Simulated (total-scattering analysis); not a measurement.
# Amorphous ZnSe: where atoms sit, and which

Amorphous ZnSe at 300 K, in a periodic box of 800 atoms; classical molecular dynamics, Stillinger-Weber II-VI potential (Zhou et al., Phys. Rev. B 88, 085309 (2013)). The density is 4.91 g/cm³. All curves are averages over 8.4 ps. How it was made: 800 atoms placed at random at 5.1 g/cm³, melted at 2600 K for 8 ps, cooled at 50 K/ps. So fast a quench leaves no time for crystals.

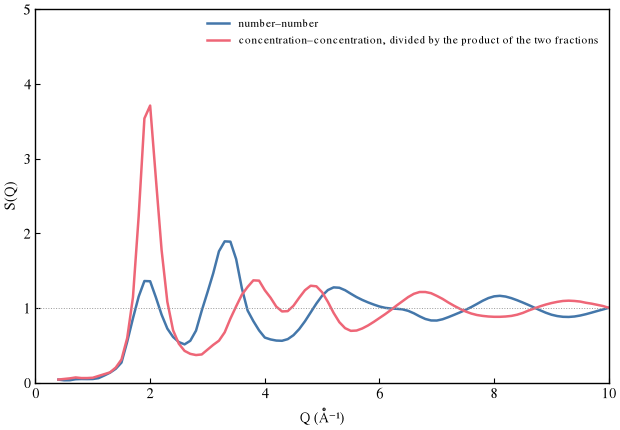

The number–number function only asks where atoms sit, not which kind they are. It is highest at 3.35 Å⁻¹. The concentration function asks how Zn and Se are spread over those places. Its peak of 3.8 at 1.96 Å⁻¹ means that they alternate, in waves of 2π/1.96 = 3.2 Å (like atoms, both kinds taken together, are mostly 4.0 Å apart). In a random mix it would be 1 at every Q.

Values given without a source come from calculations.

The run (LAMMPS, dynamics of 91773 steps in all, ZnSe, 800 atoms) took 1.7 min on 1 thread of Intel Xeon 6975P-C (Granite Rapids), shared host.
